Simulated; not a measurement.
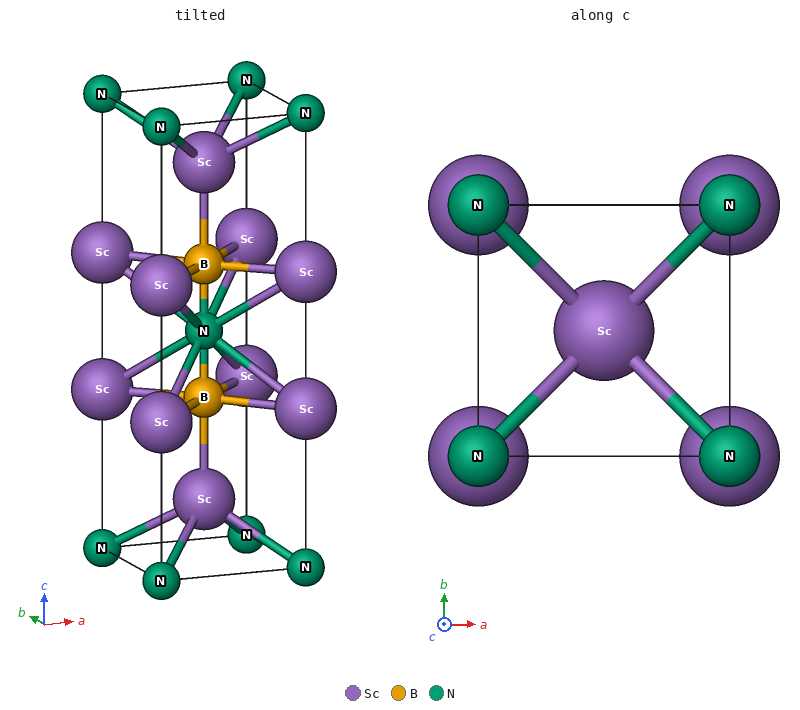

We look at a ball-and-stick model of the crystal slightly off an axis and along the c axis. The frame is the conventional unit cell; atoms at its boundary are shown with their periodic copies. Cell: a = 3.30 Å, b = 3.30 Å, c = 9.88 Å, α = 90.00°, β = 90.00°, γ = 90.00°.

The structure comes from a structure type filled with these elements by a generator (whether the compound takes this form wasn't checked). Earlier steps of the study, as a rule a relaxation of our own, may have changed the cell and positions, so they can lie some per cent off the listed ones. It went into a calculation with the program.

Describe the arrangement of the atoms.

Answer. The stoichiometry is Sc2BN. The lattice is primitive tetragonal and the space group P4/mmm (No. 123). The cell comprises 2 formula units: 4 Sc, 2 B, 2 N. About every B there are five Sc and one N in a distorted octahedral arrangement (about 2.2 to 2.3 Å to Sc, 1.4 Å to N). N takes two kinds of site: 1a with eight Sc in a distorted cubic arrangement at about 2.7 Å; 1d with eight Sc and two B (about 2.8 Å to Sc, 1.4 Å to B). The bonds build a three-dimensional framework.

Computational set-up: DFT PBE, scalar-relativistic, plane waves, PAW, a kinetic-energy cutoff of 420 eV, a 12×12×4 k-point grid, Gaussian smearing of 0.1 eV, no spin polarisation.

What is the band gap, if any?

Answer. A metal: bands cross the Fermi level.

What charge does Bader's analysis assign to each element?

Answer. Sc +1.33 to +1.37 e; B -0.71 e; N -2.13 to -1.86 e.

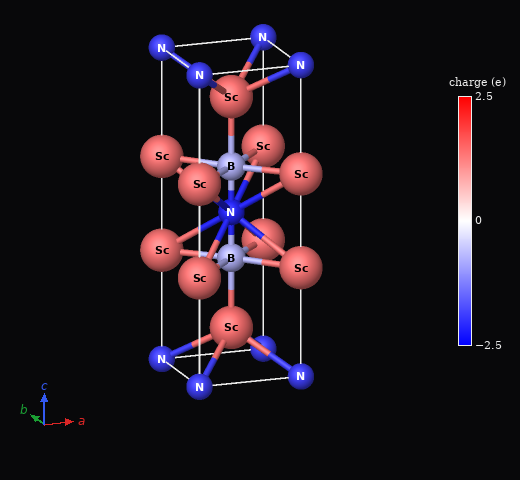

The atoms coloured by those charges. The run's cell of 8 atoms is drawn.

Is this an equilibrium geometry for the method given?

Answer. Yes. All forces vanish to within 0.01 eV/Å. The pressure is 0.0 GPa, close to zero.

Timing: the PBE single point behind this (8 atoms in its input) needed 4.3 min (wall time) on one thread of Intel Xeon at 2.5 GHz (Skylake/Cascade Lake), with a peak memory of 0.71 GiB. Command: `dft run input.yaml --threads 1 --pin off --max-ram 2560MiB --backend cpu --events-out ev --progress --plain --runs-dir out`. The host was shared, and the program was a development build.
